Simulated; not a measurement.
## Run report: CH3BMgS, single-point calculation

The run: single-point calculation of CH3BMgS. Method and program: RKS B3LYP-D4/def2-TZVPP.

The geometry is a minimum found at another level. The geometry comes from this level: PBE0-D4/def2-TZVP.

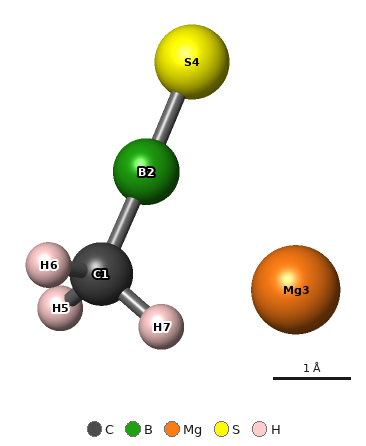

The structure (ball-and-stick view, seen at a tilt; atoms are numbered from 1 in the order of the input). Sticks mark near contacts.

## Input file
```yaml
crystal:
  periodic: [false, false, false]
  atoms:
    - {symbol: C, position_ang: [-0.250583, 0.838081, -0.172323]}
    - {symbol: B, position_ang: [-0.519785, -0.630641, -0.475704]}
    - {symbol: Mg, position_ang: [2.151789, -1.667366, 1.755712]}
    - {symbol: S, position_ang: [-0.836177, -2.171581, -0.822965]}
    - {symbol: H, position_ang: [-0.375309, 1.042515, 0.894418]}
    - {symbol: H, position_ang: [-0.941000, 1.478735, -0.728502]}
    - {symbol: H, position_ang: [0.771065, 1.110256, -0.450626]}
basis:
  gaussian: {orbitals: def2-TZVPP}
hamiltonian: {xc: {name: B3LYP}, dispersion: d4}
```

Run as:
```bash
dft run in.yaml --threads 2 --pin off --events-out ev --progress --plain --max-ram 4352MiB
```

## Log
```
Functional definition: B3LYP
  name "B3LYP"
  cite "Stephens, Devlin, Chabalowski & Frisch, J. Phys. Chem. 98, 11623 (1994) doi:10.1021/j100096a001"
  cite "Becke, Phys. Rev. A 38, 3098 (1988) doi:10.1103/PhysRevA.38.3098"
  cite "Lee, Yang & Parr, Phys. Rev. B 37, 785 (1988) doi:10.1103/PhysRevB.37.785"
  cite "Vosko, Wilk & Nusair, Can. J. Phys. 58, 1200 (1980) doi:10.1139/p80-159"
  parameter a0 = 0.2
  parameter ax = 0.72
  parameter ac = 0.81
  exchange = (1 - a0 - ax)*slater_x + ax*b88_x + a0*exact_x
  correlation = (1 - ac)*vwn_rpa_c + ac*lyp_c
1110 factors; their error is unknown
mean field evaluation 1: about -18037.8860 eV, gradient 5.4e1 eV
mean field evaluation 2: about -18033.2094 eV, gradient 6.5e1 eV
mean field evaluation 4: about -18044.8603 eV, gradient 5.1e0 eV
mean field evaluation 8: about -18044.9285 eV, gradient 2.8e-2 eV
mean field evaluation 16: about -18044.9453 eV, gradient 1.7e-5 eV
mean field -18044.94527201 eV, -663.1395074432 hartree, gradient 1.7e-5 eV, S^2 0.000000; 0 other end points of the search recorded, 0 dependent functions left out
reference -18044.94553120 eV, -663.1395169681 hartree; 21, 21 occupied and 157, 157 virtual orbitals, 1110 factors
Total energy: -18045.27526642 eV, -663.1516345139 hartree
```

## Results in brief

```tsv
quantity	value
outcome	converged
total energy	−18045.2753 eV
mean-field energy	−18044.9455 eV
dispersion energy	−0.3297 eV
SCF solution under orbital rotations	stable
hardware	2 threads of Arm Neoverse V1, 23 GiB of memory available, shared host
wall time	2.7 s (CPU time 5.1 s)
peak memory	0.28 GiB
```
